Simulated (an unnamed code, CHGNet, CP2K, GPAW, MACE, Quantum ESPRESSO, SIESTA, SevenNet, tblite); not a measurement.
## GPAW runs on glassy ZnIn2Ga2O7 (96 atoms)

How do the settings of GPAW change the result for glassy ZnIn2Ga2O7 (96 atoms)? A plane-wave run serves as the yardstick.

Method: the method is named at each step, in GPAW 26.7.0.

## (1) The structure

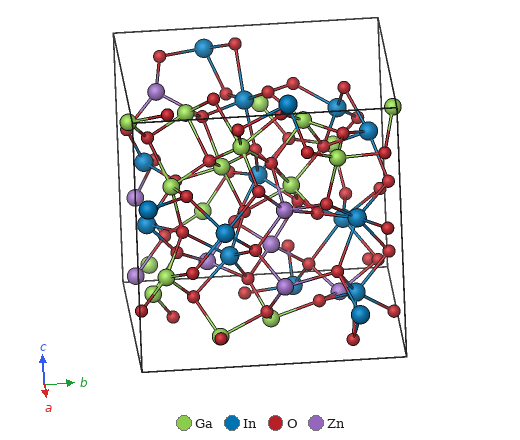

Start, viewed slightly off an axis; gallium green, indium blue, oxygen red, zinc purple. Bonds to atoms that aren't drawn are left out. Some periodic images of atoms are drawn too.

The cell holds 96 atoms: 16 Ga, 16 In, 56 O and 8 Zn. Cell: a = 10.656 Å, b = 10.656 Å, c = 10.656 Å, α = 90.0°, β = 90.0°, γ = 90.0°. 96 atoms (16 Fe, 16 Sc, 56 O, 8 Zn) placed at random at 4.16 g/cm³, melted at 4500 K for 20 ps at fixed volume with the Morse and Coulomb pair potential with partial charges (Pedone, Malavasi, Menziani, Cormack and Segre, J. Phys. Chem. B 110, 11780 (2006)). Quenched from 4500 K to 300 K at 100 K/ps and fixed volume, held 5 ps. Then Fe was replaced by Ga, Sc was replaced by In (the potential has no terms for the new elements, so the cell is a start for a DFT relaxation). Then every atom was moved at random, 0.03 Å r.m.s. a Cartesian component.

The yardstick, on the same geometry:

* method: Kohn-Sham DFT, PBE, SSSP efficiency 1.3.0 pseudopotentials, plane waves (Quantum ESPRESSO 7.5); sssp-pbe-1.3.0-efficiency, cutoffs 60/480 Ry, Γ point
* r.m.s. force component: 1.051 eV/Å
* longest force: 4.411 eV/Å
* pressure: 4.903 GPa
* gap (highest filled to lowest empty level): 0.5121 eV
* time: 10 min on 4 MPI ranks of Arm Neoverse V1, shared host
* CPU time: 41 min

## (2) PBE, LCAO dzp, h 0.18 Å

Method: Kohn-Sham DFT, PBE, PAW, atomic orbitals (dzp).

run.py reads:

```python
import numpy as np
from ase.io import read
from gpaw import GPAW, FermiDirac
from ase.parallel import parprint as print

atoms = read("structure.xyz")
atoms.calc = GPAW(
    mode="lcao",
    basis="dzp",
    h=0.18,
    xc="PBE",
    kpts={"size": (1, 1, 1), "gamma": True},
    occupations=FermiDirac(0.05),
    maxiter=200,
    symmetry={"point_group": False},
    txt="gpaw.txt",
)
energy = atoms.get_potential_energy(force_consistent=True)
forces = atoms.get_forces()
print(f"energy {energy:.6f} eV")
print("forces (eV/A)")
for i, (a, f) in enumerate(zip(atoms, forces)):
    print(f"{i:4d} {a.symbol:2s} {f[0]:10.5f} {f[1]:10.5f} {f[2]:10.5f}")
print(f"Fermi level {atoms.calc.get_fermi_level():.4f} eV")
for k in range(len(atoms.calc.get_ibz_k_points())):
    for s in range(atoms.calc.get_number_of_spins()):
        e = atoms.calc.get_eigenvalues(kpt=k, spin=s)
        n = np.searchsorted(e, atoms.calc.get_fermi_level())
        print(f"k {k} spin {s} levels about the Fermi level:", np.round(e[max(n - 6, 0):n], 4).tolist(), "|", np.round(e[n:n + 6], 4).tolist())
```

structure.xyz reads:

```xyz
96
Lattice="10.65570 0.00000 0.00000 0.00000 10.65570 0.00000 0.00000 0.00000 10.65570" Properties=species:S:1:pos:R:3 pbc="T T T"
Ga 4.93934 6.62145 5.52402
Ga 6.17967 5.53084 0.34205
Ga 0.04294 1.07697 0.69166
Ga 8.45764 3.34067 0.52724
Ga 8.03429 10.64707 9.74656
Ga 7.72410 4.50555 8.30548
Ga 8.27149 1.26568 3.11924
Ga 0.55900 3.28515 3.03964
Ga 5.72424 7.15434 8.56452
Ga 0.14982 5.76868 7.34966
Ga 0.19010 8.64231 5.43110
Ga 5.62909 0.86375 1.47677
Ga 7.20102 1.66623 6.58778
Ga 5.55258 2.45827 9.09624
Ga 8.85478 8.29781 8.00616
Ga 5.01063 3.84724 6.51351
In 7.48019 8.90966 1.72569
In 9.32736 3.63977 5.23973
In 7.70748 9.06097 4.98026
In 2.06539 5.46701 4.99156
In 9.15112 6.37360 10.52368
In 10.29948 8.88856 1.78142
In 5.46201 9.77692 7.83301
In 5.57474 0.71319 4.43831
In 0.57839 3.58032 9.99292
In 3.12660 8.75206 3.32255
In 2.91028 0.85960 6.13225
In 2.75610 8.71285 7.92230
In 10.40508 0.51648 6.82327
In 6.58213 3.94154 3.26778
In 3.06628 4.97397 8.59297
In 1.78877 6.72588 0.09356
O 3.46736 6.95242 4.31055
O 1.15412 1.37672 5.56569
O 4.74008 5.84486 9.48336
O 9.04520 2.15863 6.80398
O 6.59481 0.81921 8.51156
O 8.08586 5.26381 1.33473
O 4.02072 10.04875 1.80167
O 6.32586 5.77283 7.01390
O 6.62017 3.26714 7.37897
O 6.16358 7.50353 0.97382
O 0.31711 4.40272 4.56149
O 9.12309 1.51194 10.36224
O 8.17676 4.89619 4.01049
O 2.14094 7.02040 8.83784
O 8.81855 8.12039 3.14034
O 1.20921 9.61517 6.88870
O 7.36831 6.18244 9.48304
O 3.18989 7.30565 1.48231
O 4.50225 8.92117 9.40451
O 6.36849 7.53774 4.78622
O 3.78448 10.25600 4.74509
O 1.50714 1.73485 10.09755
O 4.64993 8.00041 6.99781
O 2.64805 4.42968 3.27087
[... 36 atom lines left out ...]
Zn 0.49474 0.59704 3.75432
Zn 3.75922 3.19735 2.05666
Zn 4.45749 8.42195 0.69560
Zn 2.56206 0.37039 1.16989
```

Command:

```console
> OMP_NUM_THREADS=1 mpirun -np 2 gpaw python run.py > output.txt
```

The program printed:

```text
energy -481.696132 eV
forces (eV/A)
   0 Ga    0.65853   -0.70649    1.97963
   1 Ga    0.06337    1.22448   -1.61998
   2 Ga   -0.08343   -0.82913    0.96307
   3 Ga   -0.14717   -0.81059   -0.64737
   4 Ga    0.49335    0.24952   -0.61761
   5 Ga    1.02749    2.20928    0.97838
   6 Ga    0.65689   -1.40982    0.62655
   7 Ga    2.04341    0.15623   -2.49621
   8 Ga    0.81406   -0.71609   -0.75328
   9 Ga   -2.45205    1.23351    2.34972
  10 Ga    0.02209   -0.96635   -0.39743
  11 Ga   -0.62885    0.40892   -0.25020
  12 Ga    0.89687   -2.47532    0.39774
  13 Ga    2.44812   -1.13241    1.33297
  14 Ga   -0.84282    0.95000   -0.83144
  15 Ga   -0.82610    1.18432   -2.00552
  16 In   -1.60060   -1.77804    0.24635
  17 In   -2.41578   -2.31423    3.38925
  18 In    0.51032    0.57493   -0.93076
  19 In    0.74926   -0.42272    0.45639
  20 In   -0.15841    1.09659   -1.08227
  21 In    0.61824   -2.22283    1.60840
  22 In    1.03735    3.18680   -1.78173
  23 In   -2.57644   -0.92473    0.71286
[...]
88 Zn   -1.27312   -0.10157    0.63944
  89 Zn    0.32434    1.09253   -0.64800
  90 Zn    0.62393    1.85411    0.60006
  91 Zn   -1.10544    0.53085    1.14688
  92 Zn   -0.39812   -1.22981    0.64130
  93 Zn   -0.48115   -0.06225    0.02032
  94 Zn    1.58698    0.66011   -1.94883
  95 Zn   -0.64614    0.38431   -0.10976
Fermi level 5.1526 eV
k 0 spin 0 levels about the Fermi level: [4.5704, 4.6408, 4.6813, 4.7175, 4.7728, 4.9303] | [5.3715, 7.607, 7.8036, 7.9456, 7.9719, 8.1075]
```

gpaw.txt:

```text
Input parameters:
  mode=LCAO(),
  basis={'default': 'dzp'},
  h=0.18,
  kpts=MonkhorstPack(size=(1, 1, 1), gamma=True),
  maxiter=200,
  occupations=Occupations(name='fermi-dirac', width=0.05, fixmagmom=False),
  symmetry=Symmetry(point_group=False),
  xc=XC(name='PBE')
Unit cell  # Å
| periodic |         x |         y |         z |   lengths |    angles |
|----------|-----------|-----------|-----------|-----------|-----------|
|      yes | 10.655700 |  0.000000 |  0.000000 | 10.655700 | 90.000000 |
|      yes |  0.000000 | 10.655700 |  0.000000 | 10.655700 | 90.000000 |
|      yes |  0.000000 |  0.000000 | 10.655700 | 10.655700 | 90.000000 |
Number of symmetries: 1
Symmetry operations  # r_c * U_cc + t_c -> r_c
|   | kind |            matrix            |
|---|------|------------------------------|
| 0 |  E   |  1, 0, 0,  0, 1, 0,  0, 0, 1 |
BZ-sampling:
  Number of BZ points: 1
  Number of IBZ points: 1
  Monkhorst-Pack size: [1, 1, 1]
  Monkhorst-Pack shift: [0, 0, 0]
[... lines left out ...]
        l=1, rc=8.1562 Bohr: p-type Gaussian polarization
      Number of RI-basis functions 0
Reference energy: -3910939.801113  # eV
eigensolver:
density mixing:
  MSR1-Mixer
occupation numbers:
  Fermi-Dirac:
    width: 0.0500  # eV
FastPoissonSolver using
    Stencil: 6*3+1=19 point O(h^6) finite-difference Laplacian
xc functional:
  name: PBE with 2 nearest neighbor stencil
interpolation: tri-quintic # 5. degree polynomial
convergence criteria:
- Maximum [total energy] change in last 3 cyles: 0.0005 eV / valence electron
- Maximum integral of absolute [dens]ity change: 0.0001 electrons / valence electron
- Maximum integral of absolute [eigenst]ate change: 4e-08 eV^2 / valence electron
maximum number of iterations: 200
SCF iterations
|iter     |      energy | eigst |  dens |
|---------|-------------|-------|-------|
|iter:   1| -538.329059 |      c|       |
|iter:   2| -522.976749 |      c| -0.92 |
|iter:   3| -482.391183 |      c| -0.97 |
|iter:   4| -481.908780 |      c| -1.54 |
|iter:   5| -482.201521 |      c| -1.80 |
|iter:   6| -481.810746 |      c| -2.16 |
|iter:   7| -481.747911 |      c| -2.59 |
|iter:   8| -481.706857c|      c| -2.88 |
|iter:   9| -481.697689c|      c| -3.21 |
|iter:  10| -481.692798c|      c| -3.42 |
|iter:  11| -481.690486c|      c| -3.64 |
|iter:  12| -481.689273c|      c| -4.01c|
Converged in 12 steps
Energy contributions relative to reference atoms: (reference = -3910939.801113)
Energy contributions:
  Kinetic:        1389.803713
  Coulomb:       -1207.994213
  Zero:             13.246394
  External:          0.000000
  Xc:             -676.738309
  Entropy:          -0.013718
  Spinorbit:         0.000000
  ----------------------------
  Free energy:    -481.696132
  Extrapolated:   -481.689273
dipole moment: (-69.969028, -1.859581, -27.535509)  # |e|*Ang
Fermi level: 5.153
Eigenvalues  # (at kpt = [0.000, 0.000, 0.000])
| band index |      eig [eV] | occ [0-2] |
|------------|---------------|-----------|
|          0 |       -14.301 |     2.000 |
|        ... |               |           |
|        336 |         4.381 |     2.000 |
|        337 |         4.429 |     2.000 |
[...]
|        351 |         8.585 |     0.000 |
|        ... |               |           |
|        416 |        13.596 |     0.000 |
Gap: 0.441 eV
Transition (v -> c):
  (s=0, k=0, n=343, [0.00, 0.00, 0.00]) -> (s=0, k=0, n=344, [0.00, 0.00, 0.00])
No difference between direct/indirect transitions
```

Banners, paths, timers and routine set-up lines are dropped from the logs unmarked, and long logs keep their key lines alone; longer cuts are marked.

Compared with the plane-wave run:

```yaml
r_m_s_force_component: 1.137 eV/Å
r_m_s_difference_of_force_components: 307.3 meV/Å
longest_difference_of_force_vectors: 1385 meV/Å
force_difference_over_r_m_s_force: 29.24 %
slope_of_forces_against_the_reference_s: 1.043
correlation_of_force_components: 0.9636
spacing_of_highest_filled_and_lowest_empty_level: 0.4412 eV
gap_difference: -0.0709 eV
```

This run lies far from the reference in forces at the same functional. Basis and potentials both differ; the latter hold 688 valence electrons against the reference's 912.

Length of the force difference by element (eV/Å):

| element | atoms | mean | most |
| --- | --- | --- | --- |
| Ga | 16 | 0.61 | 1.1 |
| In | 16 | 0.18 | 0.42 |
| O | 56 | 0.48 | 1.4 |
| Zn | 8 | 0.17 | 0.28 |

Levels nearest the highest filled one (eV from it): -0.36, -0.29, -0.25, -0.21, -0.16, 0.00, 0.44, 2.68, 2.87, 3.02, 3.04, 3.18.

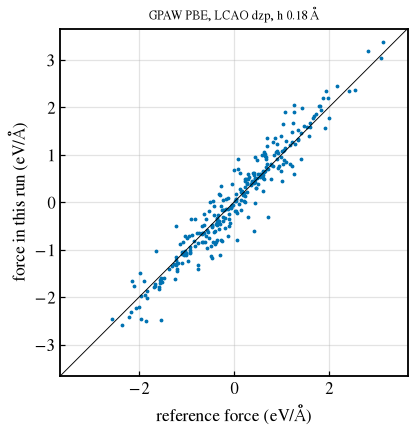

Force components against those of the reference; the line marks equality.

A closer look about O46, picked at random: 12 atoms, nearest first, numbered in the order of the input, with positions taken from that point.

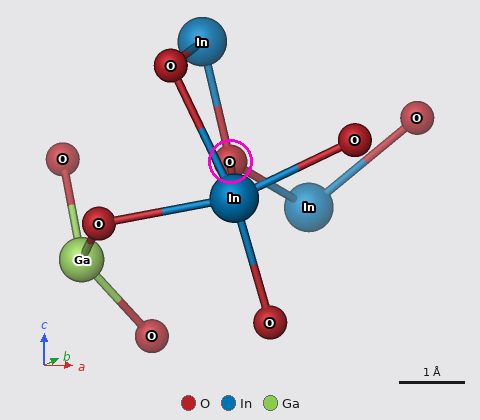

The atoms of the table, within 3.1 Å (arrows a, b, c point along x, y, z); some may hide others; the central atom is ringed.

| atom | x | y | z | distance (Å) | bonds | Fx | Fy | Fz (eV/Å) |
| --- | --- | --- | --- | --- | --- | --- | --- | --- |
| O46 | 0.00 | 0.00 | 0.00 | 0.00 | 3 | -0.32 | -0.25 | -1.40 |
| In32 | -0.35 | -0.29 | 1.91 | 1.97 | 4 | 0.15 | 1.09 | 1.22 |
| In28 | 0.62 | 1.69 | -0.92 | 2.02 | 5 | 0.57 | -0.59 | 0.58 |
| In31 | 0.93 | -2.05 | -0.24 | 2.26 | 6 | -1.08 | 1.66 | 1.77 |
| Ga10 | -1.99 | -1.25 | -1.49 | 2.78 | 4 | -2.45 | 1.23 | 2.35 |
| O66 | -2.84 | 0.01 | -0.13 | 2.84 | 3 | 1.91 | -1.12 | -0.50 |
| O72 | -0.06 | -2.27 | 1.82 | 2.91 | 3 | 2.02 | -1.06 | 0.27 |
| O35 | 2.60 | -1.18 | 0.65 | 2.92 | 3 | 0.45 | -0.32 | 1.68 |
| O65 | -1.11 | -2.65 | -0.68 | 2.95 | 3 | 1.36 | -0.60 | -1.77 |
| O69 | -1.25 | -0.19 | -2.80 | 3.07 | 3 | 0.68 | 1.37 | -1.18 |
| O51 | 2.36 | 1.90 | 0.57 | 3.08 | 4 | -1.33 | -1.22 | 1.59 |
| O84 | 1.39 | -1.70 | -2.23 | 3.13 | 4 | 0.49 | -0.51 | -1.97 |

Atoms are counted from 1 here, from 0 in the log.

Forces lie 29 % from the reference's.

## (3) PBE, plane waves 500 eV

Method: Kohn-Sham DFT, PBE, PAW, plane waves.

Edit run.py of step 2 so:

```diff
@@ -2,3 +2,3 @@
 from ase.io import read
-from gpaw import GPAW, FermiDirac
+from gpaw import GPAW, FermiDirac, PW
 from ase.parallel import parprint as print
@@ -7,5 +7,3 @@
 atoms.calc = GPAW(
-    mode="lcao",
-    basis="dzp",
-    h=0.18,
+    mode=PW(500),
     xc="PBE",
@@ -15,2 +13,3 @@
     symmetry={"point_group": False},
+    nbands=497,
     txt="gpaw.txt",
@@ -23,2 +22,6 @@
     print(f"{i:4d} {a.symbol:2s} {f[0]:10.5f} {f[1]:10.5f} {f[2]:10.5f}")
+stress = -atoms.get_stress(voigt=False) * 160.21766
+print("stress (GPa, compression positive)")
+for row in stress:
+    print(" ".join(f"{x:10.4f}" for x in row))
 print(f"Fermi level {atoms.calc.get_fermi_level():.4f} eV")
```

structure.xyz is that of step 2.

The program printed:

```text
energy -502.663501 eV
forces (eV/A)
   0 Ga    0.75161   -0.67124    1.89749
   1 Ga    0.11867    1.36287   -1.61188
   2 Ga   -0.14753   -0.70779    0.80354
   3 Ga   -0.08107   -0.77865   -0.79052
   4 Ga    0.48175    0.44432   -0.59347
   5 Ga    0.83144    2.15108    0.94074
[...]
93 Zn   -0.33747   -0.01403    0.20201
  94 Zn    1.61234    0.62580   -1.86712
  95 Zn   -0.78656    0.31177   -0.06254
stress (GPa, compression positive)
   -7.8770    -0.2551    -0.7716
   -0.2551   -11.5111    -2.1665
   -0.7716    -2.1665   -10.0823
Fermi level 5.0947 eV
k 0 spin 0 levels about the Fermi level: [4.4921, 4.5557, 4.5986, 4.6425, 4.6947, 4.8522] | [5.3339, 7.5355, 7.7328, 7.895, 7.9128, 8.0448]
```

gpaw.txt:

```text
Input parameters:
  mode=PW(ecut=500.0),
  kpts=MonkhorstPack(size=(1, 1, 1), gamma=True),
  maxiter=200,
  nbands=497,
  occupations=Occupations(name='fermi-dirac', width=0.05, fixmagmom=False),
[... lines left out ...]
  Converge bands: occupied
[... lines left out ...]
  Fermi-Dirac:
[... lines left out ...]
convergence criteria:
- Maximum [total energy] change in last 3 cyles: 0.0005 eV / valence electron
[... lines left out ...]
Converged in 23 steps
[... lines left out ...]
  Free energy:    -502.663501
[... lines left out ...]
Fermi level: 5.095
[... lines left out ...]
|        ... |               |           |
[...]
Gap: 0.482 eV
Transition (v -> c):
  (s=0, k=0, n=343, [0.00, 0.00, 0.00]) -> (s=0, k=0, n=344, [0.00, 0.00, 0.00])
No difference between direct/indirect transitions
Stress tensor  # eV/Ang^3
|        x |        y |        z |
|----------|----------|----------|
[...]
| 0.001592 | 0.071847 | 0.013522 |
| 0.004816 | 0.013522 | 0.062929 |
```

Numbers from this run, and their distance from the reference:

* r.m.s. force component: 1.041 eV/Å
* r.m.s. difference of force components: 206.2 meV/Å
* longest difference of force vectors: 936.9 meV/Å
* force difference over r.m.s. force: 19.62 %
* slope of forces against the reference's: 0.9717
* correlation of force components: 0.9806
* gap (highest filled to lowest empty level): 0.4817 eV
* gap difference: -0.0304 eV
* pressure: -9.823 GPa
* pressure difference: -14.73 GPa

This run lies far from the reference in forces at the same functional. Basis and potentials both differ; the latter hold 688 valence electrons against the reference's 912.

Against the first run (29 %), the force difference from the reference is 20 % (23 SCF steps against 12).

The run ends at a pressure of -9.82 GPa, with forces up to 4.2 eV/Å.

## (4) PBE, LCAO dzp, h 0.18 Å, other mixer settings

Method: Kohn-Sham DFT, PBE, PAW, atomic orbitals (dzp).

Edit run.py of step 3 so:

```diff
@@ -2,3 +2,3 @@
 from ase.io import read
-from gpaw import GPAW, FermiDirac, PW
+from gpaw import GPAW, FermiDirac, Mixer
 from ase.parallel import parprint as print
@@ -7,3 +7,5 @@
 atoms.calc = GPAW(
-    mode=PW(500),
+    mode="lcao",
+    basis="dzp",
+    h=0.18,
     xc="PBE",
@@ -11,5 +13,5 @@
     occupations=FermiDirac(0.05),
+    mixer=Mixer(0.1, 5, 50),
     maxiter=200,
     symmetry={"point_group": False},
-    nbands=497,
     txt="gpaw.txt",
@@ -22,6 +24,2 @@
     print(f"{i:4d} {a.symbol:2s} {f[0]:10.5f} {f[1]:10.5f} {f[2]:10.5f}")
-stress = -atoms.get_stress(voigt=False) * 160.21766
-print("stress (GPa, compression positive)")
-for row in stress:
-    print(" ".join(f"{x:10.4f}" for x in row))
 print(f"Fermi level {atoms.calc.get_fermi_level():.4f} eV")
```

structure.xyz is that of step 3.

The program printed:

```text
energy -481.695836 eV
forces (eV/A)
   0 Ga    0.66649   -0.70272    1.97569
   1 Ga    0.06121    1.25677   -1.60941
   2 Ga   -0.08377   -0.82928    0.96502
   3 Ga   -0.14654   -0.80484   -0.64739
   4 Ga    0.49208    0.24701   -0.61410
   5 Ga    1.02199    2.21656    0.98415
[...]
93 Zn   -0.47416   -0.05841    0.02364
  94 Zn    1.60805    0.64703   -1.93834
  95 Zn   -0.64633    0.38005   -0.10671
Fermi level 5.1594 eV
k 0 spin 0 levels about the Fermi level: [4.5759, 4.6438, 4.6835, 4.7278, 4.7866, 4.9447] | [5.371, 7.6058, 7.8027, 7.945, 7.9716, 8.1066]
```

gpaw.txt:

```text
Input parameters:
  mode=LCAO(),
  basis={'default': 'dzp'},
  h=0.18,
  kpts=MonkhorstPack(size=(1, 1, 1), gamma=True),
  maxiter=200,
[... lines left out ...]
  occupations=Occupations(name='fermi-dirac', width=0.05, fixmagmom=False),
[... lines left out ...]
  Fermi-Dirac:
[... lines left out ...]
convergence criteria:
- Maximum [total energy] change in last 3 cyles: 0.0005 eV / valence electron
[... lines left out ...]
Converged in 14 steps
[... lines left out ...]
  Free energy:    -481.695836
[... lines left out ...]
Fermi level: 5.159
[... lines left out ...]
|        ... |               |           |
|        336 |         4.382 |     2.000 |
|        337 |         4.432 |     2.000 |
[...]
|        351 |         8.584 |     0.000 |
|        ... |               |           |
|        416 |        13.596 |     0.000 |
Gap: 0.426 eV
Transition (v -> c):
  (s=0, k=0, n=343, [0.00, 0.00, 0.00]) -> (s=0, k=0, n=344, [0.00, 0.00, 0.00])
No difference between direct/indirect transitions
```

Against the reference:

```
r.m.s. force component                           : 1.137 eV/Å
r.m.s. difference of force components            : 306.9 meV/Å
longest difference of force vectors              : 1384 meV/Å
force difference over r.m.s. force               : 29.2 %
slope of forces against the reference's          : 1.042
correlation of force components                  : 0.9637
gap (highest filled to lowest empty level) : 0.4263 eV
gap difference                                   : -0.0858 eV
energy less the same-level run's                 : 0.0031 meV/atom
r.m.s. force difference from the same-level run  : 5.56 meV/Å
```

This run lies far from the reference in forces at the same functional. Basis and potentials both differ; the latter hold 688 valence electrons against the reference's 912.

Against the first run (29 %), the force difference from the reference is 29 %: another solver or mixer reaches the same state.

(Continued in part 2 of 2.)

[Also dropped from logs without a mark: logging warnings of Python, and SIESTA's first energy breakdown and zero terms.]

[Logs are printed without paths, hosts, clocks, repeated set-up lines and the standing remarks that a program may print on its own settings, such as how far it seeks lower states.]

[Hosts, paths, dates, database ids (printed as entryN), source tags and the programs' standing remarks are cut or masked in the printed files.]
